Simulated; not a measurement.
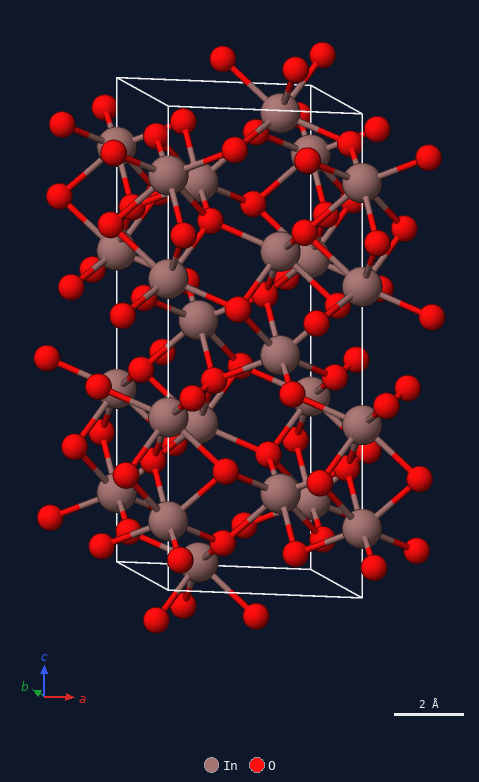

Figure 1. The structure as given in the input (ball-and-stick view of the cell 3 times as large as that of the calculation, set on its symmetry axes, seen slightly off an axis; bonded neighbours outside the cell are drawn too). Near neighbours in the crystal (not all of them lie inside the picture): In has 6 O at 2.23 to 2.31 Å; O has 4 In at 2.23 to 2.31 Å.

**Single-point calculation of In2O3**

System: In2O3 (10 atoms in the cell).
Method: DFT PBE, scalar-relativistic, plane waves, PAW, no spin polarisation.

The structure derives from an entry of the Crystallography Open Database. Figures and captions count atoms from 1; the log counts them from 0 in places.

**Input file**
```yaml
crystal:
  lattice:
    - [2.9269, 1.6898465029, 4.7544666667]
    - [-2.9269, 1.6898465029, 4.7544666667]
    - [0.0, -3.3796930058, 4.7544666667]
  atoms:
    - { symbol: In, position: [0.357202137, 0.357202137, 0.357202137] }
    - { symbol: In, position: [0.142797863, 0.142797863, 0.142797863] }
    - { symbol: In, position: [0.642797863, 0.642797863, 0.642797863] }
    - { symbol: In, position: [0.857202137, 0.857202137, 0.857202137] }
    - { symbol: O, position: [0.5465056545, 0.9534943455, 0.25] }
    - { symbol: O, position: [0.25, 0.5465056545, 0.9534943455] }
    - { symbol: O, position: [0.9534943455, 0.25, 0.5465056545] }
    - { symbol: O, position: [0.4534943455, 0.0465056545, 0.75] }
    - { symbol: O, position: [0.75, 0.4534943455, 0.0465056545] }
    - { symbol: O, position: [0.0465056545, 0.75, 0.4534943455] }
basis:
  ecutwfc: 520.0
kpoints:
  mp_grid: { grid: [6, 6, 6] }
hamiltonian:
  xc: pbe
scf:
  occupations: { method: gaussian, width: 0.05 }
output:
  forces: true
  stress: true
  eigenvalues: true
  write_density: true
  write_potential: true
  elf: true
  volumetric_format: npy
```

Run as:
```bash
dft run input.yaml --threads 2 --pin off --max-ram 4096MiB --backend cpu --events-out ev --progress --plain --runs-dir out
```

**Output**
```
Engine: dft, x86_64-unknown-linux-gnu
Pseudopotentials: kind: paw
Pseudopotential: In, paw, valence charge 13, recommended cutoff 420 eV (normal), In.paw
Pseudopotential: O, paw, valence charge 6, recommended cutoff 420 eV (normal), O.paw
Functional definition: PBE
  parameter kappa = 0.804
  parameter beta = 0.06672455060314922
  exchange = pbe_x(kappa = kappa, mu = beta*pi^2/3)
  correlation = pbe_c(beta = beta)
Crystal: 10 atoms, lattice volume = 141.094 Å³
Basis set: ecut = 520 eV, 3809 PW (Γ), exchange–correlation on 90×90×90 points (8 copies of the dense FFT grid, shifted against one another)
Bands: 54, of which v1, the nominal top of the filled ones, is band 44 counted from 1 (43 counted from 0)
Symmetry: 12 space group operations
Space group: R-3c (ITA 167), of the structure as read, at distance tolerance 5.2e-5 Å
k-points: 32 of 216
Non-local potential: In, projectors of the file, l = 0: 2, l = 1: 2, l = 2: 2, l = 3: 2
Non-local potential: O, projectors of the file, l = 0: 2, l = 1: 2, l = 2: 1
PAW form: soft (Blöchl's): semilocal exchange-correlation on the pseudo side does not see the compensation charge
PAW one-centre angular grid: In, 590 points (default); XC on 64 Gauss nodes
PAW one-centre angular grid: O, 110 points (default); XC on 64 Gauss nodes
Initial density: superposition of atomic densities (neutral atoms: chi_scale 0, normalization atom), corrected by the library's trained network
Initial wavefunctions: pseudopotential atomic-orbital guess
Functional: x = pbe(κ = 0.804, μ = 0.2195149727645171), c = pbe(β = 0.06672455060314922)
SCF iter   1: F=—  HF=-25795.903597 eV  |F-HF|=—  |Δ(HF+E_count)|=         —  Δρ=1.40e-3  dr2=1.32e-3  ethr=1.77e-3  ⟨swp⟩=6.2  Hψ=6600  notcnv=0  defer=15
preconditioner: auto → Resta (q_TF=auto, 2.522 Å⁻¹)  ε∞=4.6  [insulator: Δε(μ)=0.354 eV  Ē_g=15.453 eV  σ=0.050 eV  W_gap=1.00  n_scr=44 (ndim 8)  ℏωp=29.3 eV  f_vac=0.018  D(μ)=0.00/eV (n_scr^D=0)  ε∞_Penn≈4.6]
SCF iter   2: F=—  HF=-25795.905125 eV  |F-HF|=—  |Δ(HF+E_count)|=   1.53e-3  Δρ=6.89e-4  dr2=1.62e-4  ethr=1.50e-6  ⟨swp⟩=2.1  Hψ=3433  notcnv=0  defer=64
SCF iter   3: F=—  HF=-25795.905417 eV  |F-HF|=—  |Δ(HF+E_count)|=   2.92e-4  Δρ=2.69e-4  dr2=4.64e-5  ethr=1.84e-7  ⟨swp⟩=2.9  Hψ=2937  notcnv=0  defer=64
SCF iter   4: F=—  HF=-25795.905566 eV  |F-HF|=—  |Δ(HF+E_count)|=   1.49e-4  Δρ=4.50e-5  dr2=2.48e-6  ethr=5.28e-8  ⟨swp⟩=2.2  Hψ=2411  notcnv=0  defer=64
SCF iter   5: F=—  HF=-25795.905569 eV  |F-HF|=—  |Δ(HF+E_count)|=   2.85e-6  Δρ=1.16e-5  dr2=1.45e-7  ethr=2.81e-9  ⟨swp⟩=2.0  Hψ=2767  notcnv=0  defer=64
SCF iter   6: F=-25795.905569 eV  HF=-25795.905569 eV  |F-HF|=1.23e-8  |Δ(HF+E_count)|=   1.18e-7  Δρ=3.33e-6  dr2=1.46e-8  ethr=1.14e-10  ⟨swp⟩=13.5  Hψ=11755  notcnv=0
SCF 1 converged in 6 iterations: F = -25795.905569 eV  dr2 = 1.46e-8
  greatest PAW one-centre occupation: 0.989 electrons in one spin orbital (limit 2), on the In atom at site 3 (counted from 0), in its partial waves of l = 2
```

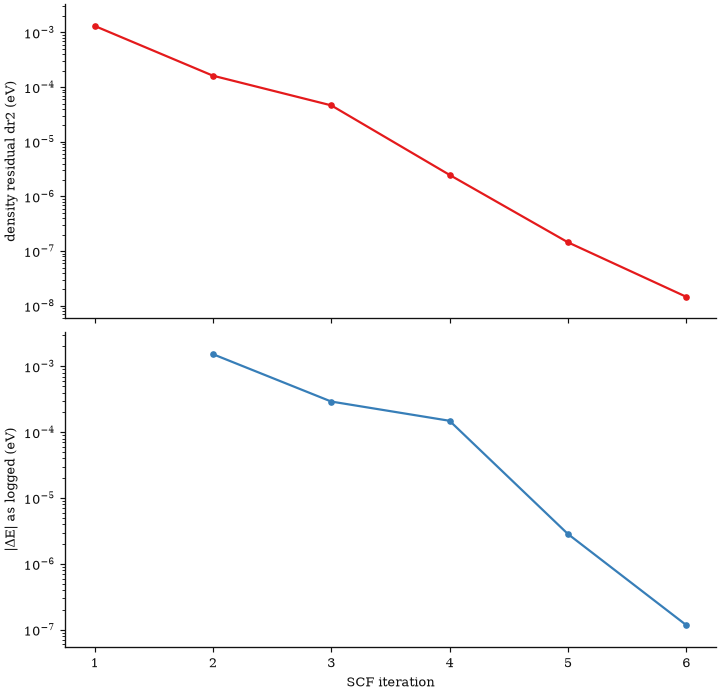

Figure 2. Convergence of the self-consistent field: density residual dr2 and size of the energy change against the SCF iteration. The residual falls at every step.

```
SCF converged after 6 iterations
Free energy (F): -25795.905569 eV
Harris-Foulkes:  -25795.905569 eV  (|F-HF|=1.23e-8)
Internal energy: -25795.905569 eV  (E = F + TS)
E sigma→0 (E₀):  -25795.905569 eV
Fermi energy:    7.662915 eV
--- Per-component energies (eV) ---
  E_band       = -94.690646
  E_kinetic    = 2012.762280
  E_local      = -6206.771127  (includes V_loc(G=0)·N_el)
  E_nonlocal   = 1770.778879
  E_hartree    = 2367.790185
  E_xc         = -1292.312181
  E_vxc        = -948.322973  (∫ρ·V_xc dr)
  E_paw        = -17588.146741  (= ΣΔE_a)
  E_vpaw       = -1458.715804  (= ΣTr[D̂ρ^β])
  E_aug_tail   = 0.004471  (compensation charges beyond the density's cutoff)
  E_ewald      = -6860.011336
  E_smearing   = -0.000000  (= −TS)
  E_closure    = -0.000000  (closes the sum)
  Σ components = -25795.905569   (vs F -25795.905569, Δ=0.00e0)
--- Forces (eV/Å), atoms counted from 1 ---
  atom   1  In    -0.00000000    -0.00000000     0.36710352
  atom   2  In    -0.00000000    -0.00000000    -0.36710352
  atom   3  In     0.00000000     0.00000000    -0.36710352
  atom   4  In     0.00000000     0.00000000     0.36710352
  atom   5  O      0.05754028     0.00000000     0.00000000
  atom   6  O     -0.02877014     0.04983135     0.00000000
  atom   7  O     -0.02877014    -0.04983135     0.00000000
  atom   8  O     -0.05754028    -0.00000000    -0.00000000
  atom   9  O      0.02877014    -0.04983135     0.00000000
  atom  10  O      0.02877014     0.04983135    -0.00000000
  max |Σ_I F_I| component: 4.16e-17 eV/Å
--- Stress (GPa, compression-positive) ---
      -13.654038       0.000000      -0.000000
        0.000000     -13.654038       0.000000
       -0.000000       0.000000      -0.389374
  P = ⅓ Tr σ = -9.2325 GPa (-92.325 kbar)
--- Band table (eV; the first three rows and the last of 32) ---
  k-point 0: bands = ["-9.5509", "-8.8441", "-8.8441", "-8.7060", "-8.7060", "-8.4856", "-5.0466", "-5.0017", "-5.0017", "-4.9025", "-4.9025", "-4.8169", "-4.8026", "-4.8026", "-4.7852", "-4.7852", "-4.7698", "-4.7480", "-4.7480", "-4.6725", "-4.6725", "-4.6452", "-4.4229", "-4.4229", "-3.9059", "-3.9059", "2.3308", "2.4750", "3.8685", "3.8685", "4.4977", "4.7516", "5.0102", "5.0102", "5.3336", "6.7114", "6.7114", "7.1006", "7.1006", "7.2157", "7.2409", "7.2409", "7.2719", "7.2719", "7.8392", "12.2882", "12.6958", "13.2899", "15.2498", "15.8654", "16.2326", "16.2326", "16.6293", "16.6293"]
  k-point 1: bands = ["-9.4895", "-8.8379", "-8.8280", "-8.7478", "-8.7166", "-8.5277", "-5.0483", "-5.0094", "-4.9803", "-4.9166", "-4.9035", "-4.8164", "-4.8152", "-4.8107", "-4.7961", "-4.7795", "-4.7558", "-4.7352", "-4.6859", "-4.6726", "-4.6545", "-4.6532", "-4.4451", "-4.4100", "-3.9815", "-3.9331", "2.3542", "2.5768", "3.5594", "4.1404", "4.2755", "4.9471", "5.1815", "5.3956", "5.6361", "5.8703", "6.5265", "6.7541", "6.9839", "7.0531", "7.1719", "7.1726", "7.3114", "7.4550", "8.8160", "12.4923", "12.5773", "13.0782", "14.7470", "15.4337", "16.1092", "16.3375", "17.0675", "17.2620"]
  k-point 2: bands = ["-9.3223", "-8.8854", "-8.8159", "-8.7817", "-8.7449", "-8.6183", "-5.0496", "-5.0283", "-4.9366", "-4.9277", "-4.8917", "-4.8456", "-4.8339", "-4.8083", "-4.7782", "-4.7764", "-4.7454", "-4.7104", "-4.7036", "-4.6639", "-4.6608", "-4.5514", "-4.4319", "-4.3709", "-4.1414", "-4.0309", "2.5522", "2.8210", "3.1244", "4.0482", "4.6864", "4.9503", "5.1686", "5.6725", "5.8551", "6.0248", "6.3015", "6.3074", "6.6992", "6.8224", "7.0200", "7.0852", "7.3538", "7.4570", "10.1675", "12.3701", "12.4406", "12.6150", "14.4775", "15.0787", "15.9779", "16.4565", "16.8231", "17.1642"]
  k-point 31: bands = ["-9.0441", "-9.0441", "-8.7760", "-8.7760", "-8.7760", "-8.7760", "-5.0536", "-5.0536", "-4.9102", "-4.9102", "-4.9102", "-4.9102", "-4.8325", "-4.8325", "-4.8325", "-4.8325", "-4.6840", "-4.6840", "-4.6840", "-4.6840", "-4.5974", "-4.5974", "-4.2249", "-4.2249", "-4.2249", "-4.2249", "2.6789", "2.6789", "4.2123", "4.2123", "4.8588", "4.8588", "4.8588", "4.8588", "5.7834", "5.7834", "6.4804", "6.4804", "6.4804", "6.4804", "7.1301", "7.1301", "7.1301", "7.1301", "11.0582", "11.0582", "13.2861", "13.2861", "15.0246", "15.0246", "16.4907", "16.4907", "16.4907", "16.4907"]
```

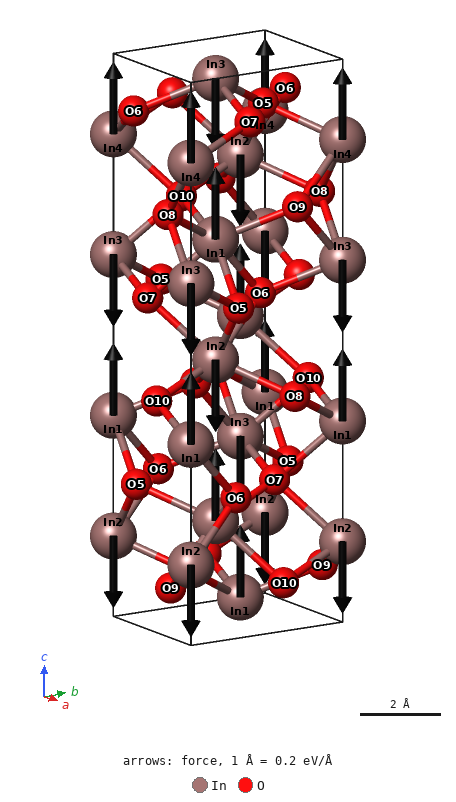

Figure 3. Forces on the atoms as black arrows (ball-and-stick view of the cell 3 times as large as that of the calculation, set on its symmetry axes, seen slightly off an axis; atoms are numbered from 1 in the order of the input). The largest act on all 4 In atoms (0.37 eV/Å). The geometry is not a stationary point of this energy.

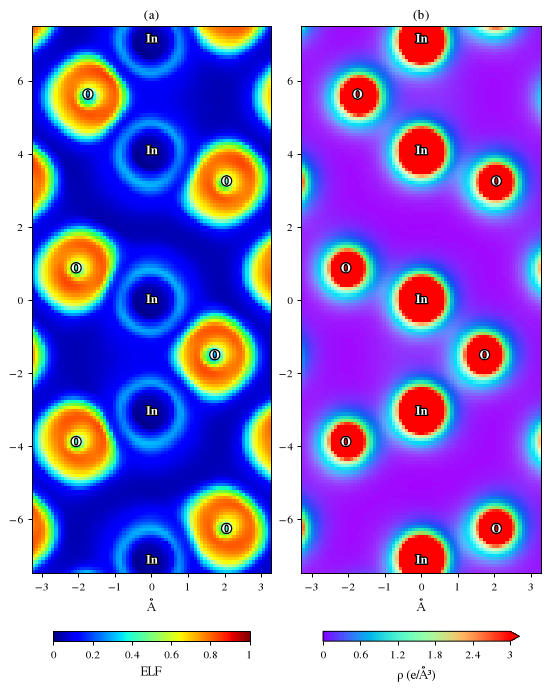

Figure 4. (a) electron localisation function; (b) valence electron density on the (010) plane of the conventional cell. Atoms in the plane: In and O. In–O (2.23 Å): ρ at the midpoint is about 0.45 e/Å³; the ELF is about 0.15 at the midpoint. In–O (2.31 Å): ρ at the midpoint is about 0.38 e/Å³; the ELF peaks at about 0.85 in the valence shell of O, 0.6 Å from its nucleus, and drops to about 0.15 between the two atoms. Away from the nuclei the density in this plane falls to 0.02 e/Å³ at its lowest. In a PAW calculation such maps are meaningful between the atoms, not at the nuclei.

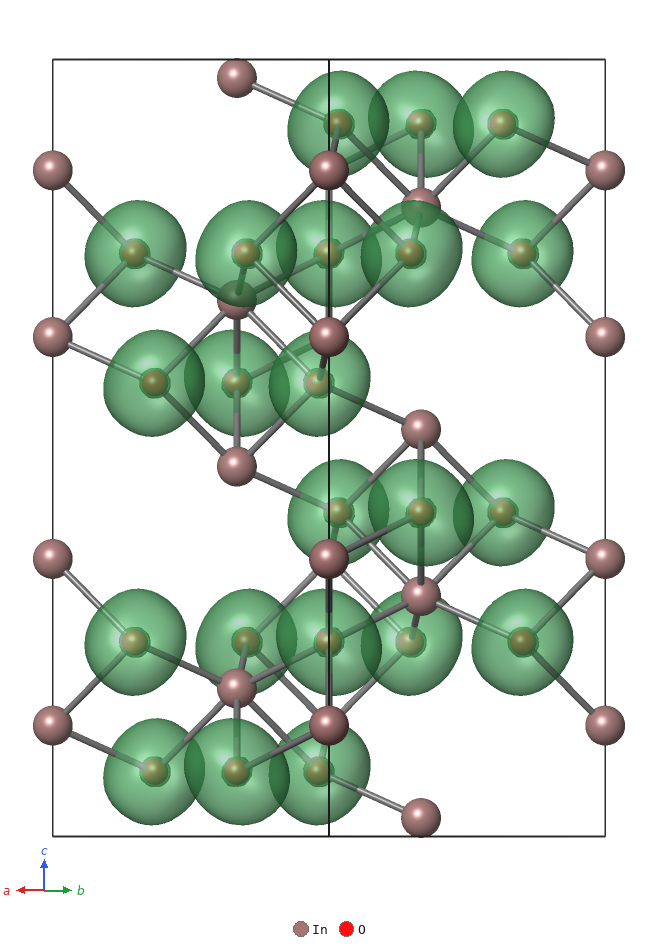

Figure 5. Isosurface of the ELF at 0.6 (green), seen along [110]. Only the valence region is drawn (cores and ρ < 0.01 e/Å³ removed). Sticks mark near contacts. The outline is the cell set on symmetry axes. Along the contacts the grid gives the following. In–O (2.23 Å): the ELF is about 0.15 at the midpoint. In–O (2.31 Å): the ELF peaks at about 0.85 in the valence shell of O, 0.6 Å from its nucleus, and drops to about 0.15 between the two atoms.

**Key numbers**

- outcome: converged
- space group (tolerance 0.01 Å): R-3c (167)
- electrons treated: 88
- free energy: −25795.9056 eV
- Fermi energy: 7.663 eV
- gap on the k-point mesh: 0.37 eV
- pressure: −9.23 GPa
- largest force (length of the vector): 0.367 eV/Å
- hardware: 2 threads of Intel Xeon @ 2.90GHz (Ice Lake), 32 GiB of memory available, shared host
- wall time: 11 s (CPU time 21 s)
- peak memory: 0.66 GiB
